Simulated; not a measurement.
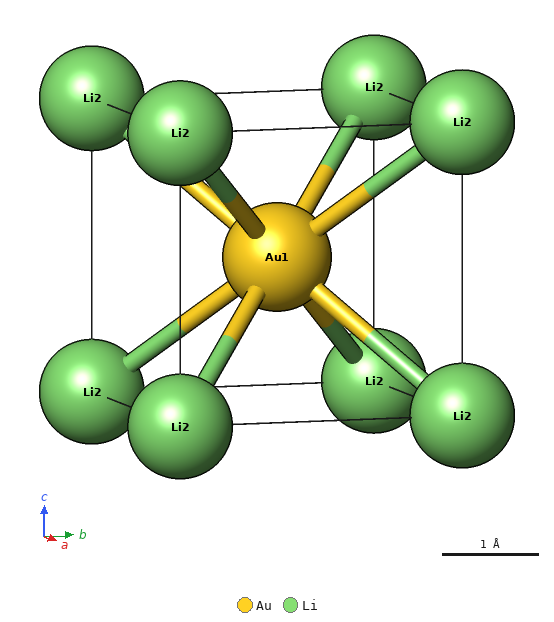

*The input geometry (ball-and-stick view of the cell of the calculation, seen slightly off an axis; atoms are numbered from 1 in the order of the input).*

## Run report: LiAu, single-point calculation

LiAu (Pm-3m, 2 atoms in the cell), computed with DFT, PBE, plane waves, PAW, spin-orbit coupling.

The structure derives from a Materials Project entry. Figures and captions count atoms from 1; the log counts them from 0 in places.

Log:
```
Engine: dft, x86_64-unknown-linux-gnu
Pseudopotentials: kind: paw_fr
Pseudopotential: Au, paw_fr, valence charge 19, recommended cutoff 420 eV (normal), Au.paw#standard-fr
Pseudopotential: Li, paw_fr, valence charge 3, recommended cutoff 420 eV (normal), Li.paw#standard-fr
Functional definition: PBE
  parameter kappa = 0.804
  parameter beta = 0.06672455060314922
  exchange = pbe_x(kappa = kappa, mu = beta*pi^2/3)
  correlation = pbe_c(beta = beta)
non-collinear run that drives no moment, with spin-orbit: no starting moment large enough to seed its density (crystal.atoms[].spin), no starting occupations that ask for one, no magnetisation constraint and no magnetic field, so the semilocal B_xc is pinned to zero
Crystal: 2 atoms, lattice volume = 29.331 Å³
Basis set: ecut = 420 eV, 587 PW (Γ), exchange–correlation on 72×72×72 points (27 copies of the dense FFT grid, shifted against one another)
Bands: 30, of which v1, the nominal top of the filled ones, is band 22 counted from 1 (21 counted from 0)
Symmetry: 1 space group operations
k-points: 512
Projection manifold: j_resolved (fully-relativistic pseudo-atomic orbitals)
Non-local potential: Au, projectors of the file, l = 0: 3, l = 1: 4, l = 2: 4, l = 3: 2
Non-local potential: Li, projectors of the file, l = 0: 3, l = 1: 4, l = 2: 2
PAW form: soft (Blöchl's): semilocal exchange-correlation on the pseudo side does not see the compensation charge
PAW one-centre angular grid: Au, 590 points (default); XC on 64 Gauss nodes
PAW one-centre angular grid: Li, 110 points (default); XC on 64 Gauss nodes
Initial density: superposition of atomic densities (chi_scale 0.1, normalization cell, long waves kept (reshape's long-wave potential 0.00 eV rms))
Initial wavefunctions: pseudopotential atomic-orbital guess
Functional: x = pbe(κ = 0.804, μ = 0.2195149727645171), c = pbe(β = 0.06672455060314922)
SCF iter   1: F=—  HF=-13393.880262 eV  |F-HF|=—  |Δ(HF+E_count)|=         —  Δρ=1.10e-1  dr2=5.18e0  dr2_m=8.05e-8 (ungated)  ethr=3.10e-3  |M|=3.03e-7 ∫|m|=6.97e-4 μB  |m|>n=0.0e0 m-floor=0.0e0 τ_xc=0.0e0  β_m=0.30  ⟨swp⟩=6.9  Hψ=74510  notcnv=0  defer=152
preconditioner: auto → none  [insulator: Δε(μ)=0.061 eV  Ē_g=10.063 eV  σ=0.050 eV  W_gap=0.56  n_scr=6 (ndim 8)  ℏωp=23.8 eV  f_vac=0.000  D(μ)=1.32/eV (n_scr^D=6)  ε∞_Penn≈6.6]
SCF iter   2: F=—  HF=-13392.621196 eV  |F-HF|=—  |Δ(HF+E_count)|=    1.26e0  Δρ=3.34e-2  dr2=1.34e-1  dr2_m=7.24e-9 (ungated)  ethr=3.10e-3  |M|=3.21e-7 ∫|m|=1.48e-5 μB  |m|>n=0.0e0 m-floor=0.0e0 τ_xc=0.0e0  β_m=0.30  ⟨swp⟩=3.0  Hψ=33608  notcnv=0  defer=1516
SCF iter   3: F=—  HF=-13392.576363 eV  |F-HF|=—  |Δ(HF+E_count)|=   4.48e-2  Δρ=2.04e-2  dr2=4.94e-2  dr2_m=3.62e-9 (ungated)  ethr=6.11e-4  |M|=2.80e-7 ∫|m|=2.35e-6 μB  |m|>n=0.0e0 m-floor=0.0e0 τ_xc=0.0e0  β_m=0.52  ⟨swp⟩=2.1  Hψ=20752  notcnv=0  defer=1522
SCF iter   4: F=—  HF=-13392.553697 eV  |F-HF|=—  |Δ(HF+E_count)|=   2.27e-2  Δρ=3.38e-3  dr2=1.39e-3  dr2_m=8.58e-11 (ungated)  ethr=2.24e-4  |M|=2.41e-7 ∫|m|=3.69e-7 μB  |m|>n=0.0e0 m-floor=0.0e0 τ_xc=0.0e0  β_m=0.68  ⟨swp⟩=2.0  Hψ=27682  notcnv=0  defer=1522
SCF iter   5: F=—  HF=-13392.553586 eV  |F-HF|=—  |Δ(HF+E_count)|=   1.11e-4  Δρ=3.75e-4  dr2=4.69e-5  dr2_m=4.90e-13 (ungated)  ethr=6.31e-6  |M|=1.65e-7 ∫|m|=2.45e-7 μB  |m|>n=0.0e0 m-floor=0.0e0 τ_xc=0.0e0  β_m=0.73  ⟨swp⟩=2.0  Hψ=24768  notcnv=0  defer=1522
SCF iter   6: F=—  HF=-13392.553582 eV  |F-HF|=—  |Δ(HF+E_count)|=   3.16e-6  Δρ=1.02e-4  dr2=4.58e-6  dr2_m=9.60e-13 (ungated)  ethr=2.13e-7  |M|=2.38e-7 ∫|m|=3.44e-7 μB  |m|>n=0.0e0 m-floor=0.0e0 τ_xc=0.0e0  β_m=0.82  ⟨swp⟩=2.0  Hψ=20595  notcnv=0  defer=1522
SCF iter   7: F=-13392.553581 eV  HF=-13392.553581 eV  |F-HF|=1.34e-8  |Δ(HF+E_count)|=   1.17e-6  Δρ=7.59e-6  dr2=1.76e-8  dr2_m=7.79e-14 (ungated)  ethr=4.55e-10  |M|=2.64e-11 ∫|m|=1.08e-9 μB  |m|>n=0.0e0 m-floor=0.0e0 τ_xc=0.0e0  ⟨swp⟩=3.4  Hψ=57795  notcnv=0
SCF 1 converged in 7 iterations: F = -13392.553581 eV  dr2 = 1.76e-8
  greatest PAW one-centre occupation: 1.000 electrons in one spin orbital (limit 2), on the Au atom at site 0 (counted from 0), in its partial waves of l = 0
```

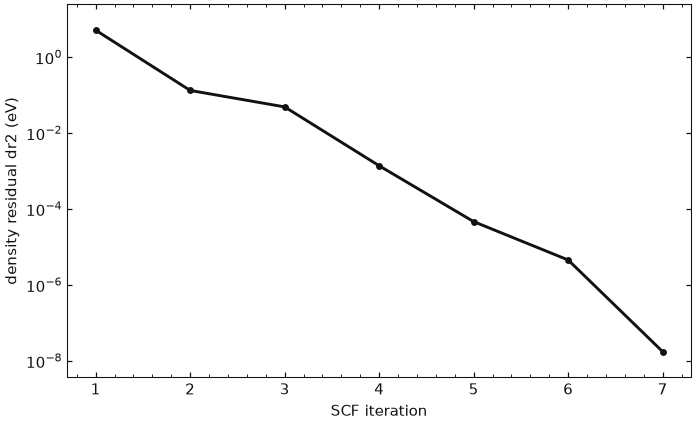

*Convergence of the self-consistent field: density residual dr2 against the SCF iteration.*

The residual falls at every step.

```
SCF converged after 7 iterations
Magnetization: |M| = 0.0000 μB,  M = (+0.0000, -0.0000, -0.0000) μB
Absolute magnetization: 0.0000 μB (∫|m|, with the PAW one-centre terms)
  site 0: m = (-0.0000, -0.0000, -0.0000) μB, |m| = 0.0000 μB  (R = 1.10 Å)
  site 1: m = (-0.0000, -0.0000, -0.0000) μB, |m| = 0.0000 μB  (R = 1.10 Å)
Free energy (F): -13392.553581 eV
Harris-Foulkes:  -13392.553581 eV  (|F-HF|=1.34e-8)
Internal energy: -13392.551352 eV  (E = F + TS)
E sigma→0 (E₀):  -13392.552467 eV
Entropy (-TS):   -0.002229 eV (-1.115 meV/atom)
Fermi energy:    12.839789 eV
--- Per-component energies (eV) ---
  E_band       = -411.922296
  E_kinetic    = 628.488044
  E_local      = -2367.321947  (includes V_loc(G=0)·N_el)
  E_nonlocal   = 26.136196
  E_hartree    = 979.906384
  E_xc         = -240.087477
  E_vxc        = -290.773209  (∫ρ·V_xc dr)
  E_paw        = -9755.365582  (= ΣΔE_a)
  E_vpaw       = -368.258024  (= ΣTr[D̂ρ^β])
  E_aug_tail   = 0.001394  (compensation charges beyond the density's cutoff)
  E_ewald      = -2664.308364
  E_smearing   = -0.002229  (= −TS)
  E_closure    = 0.000000  (closes the sum)
  Σ components = -13392.553581   (vs F -13392.553581, Δ=0.00e0)
--- Forces (eV/Å), atoms counted from 1 ---
  atom   1  Au    -0.00000021     0.00000005    -0.00000008
  atom   2  Li    -0.00000006     0.00000002    -0.00000002
  max |Σ_I F_I| component: 2.67e-7 eV/Å
--- Stress (GPa, compression-positive) ---
        1.697984      -0.000000       0.000000
       -0.000000       1.697945       0.000000
        0.000000       0.000000       1.697963
  P = ⅓ Tr σ = 1.6980 GPa (16.980 kbar)
```

This output came from the following input.

Input file:
```yaml
crystal:
  lattice:
    - [3.0839475442, 0.0, 0.0]
    - [0.0, 3.0839475442, 0.0]
    - [0.0, 0.0, 3.0839475442]
  atoms:
    - { symbol: Au, position: [0.5, 0.5, 0.5] }
    - { symbol: Li, position: [0.0, 0.0, 0.0] }
  symmetry: { detect: false }
basis:
  ecutwfc: 420
  ecutrho_ratio: 4
  xc_grid: 3
kpoints:
  mp_grid: { grid: [8, 8, 8] }
hamiltonian:
  xc: pbe
scf:
  occupations: { method: gaussian, width: 0.05 }
output:
  forces: true
  stress: true
magnetization:
  noncollinear: true
  spin_orbit: true
```

Run as:
```bash
dft run input.yaml --threads 4 --pin off --max-ram 9216MiB --backend cpu --events-out ev --progress --plain --runs-dir out
```

Results in brief:

- outcome: converged
- space group (tolerance 0.01 Å): Pm-3m (221)
- electrons treated: 22
- free energy: −13392.5536 eV
- Fermi energy: 12.840 eV
- net moment of the cell: 0.00 μB
- integrated absolute moment: 0.00 μB
- pressure: 1.70 GPa
- largest force (length of the vector): under 0.001 eV/Å
- hardware: 4 threads of AMD EPYC 7571, 12 GiB of memory available, shared host
- wall time: 56 s (CPU time 3.6 min)
- peak memory: 1.1 GiB

Remarks:

Settings chosen away from the usual ones: crystal.symmetry = {"detect": false}, basis.xc_grid = 3.
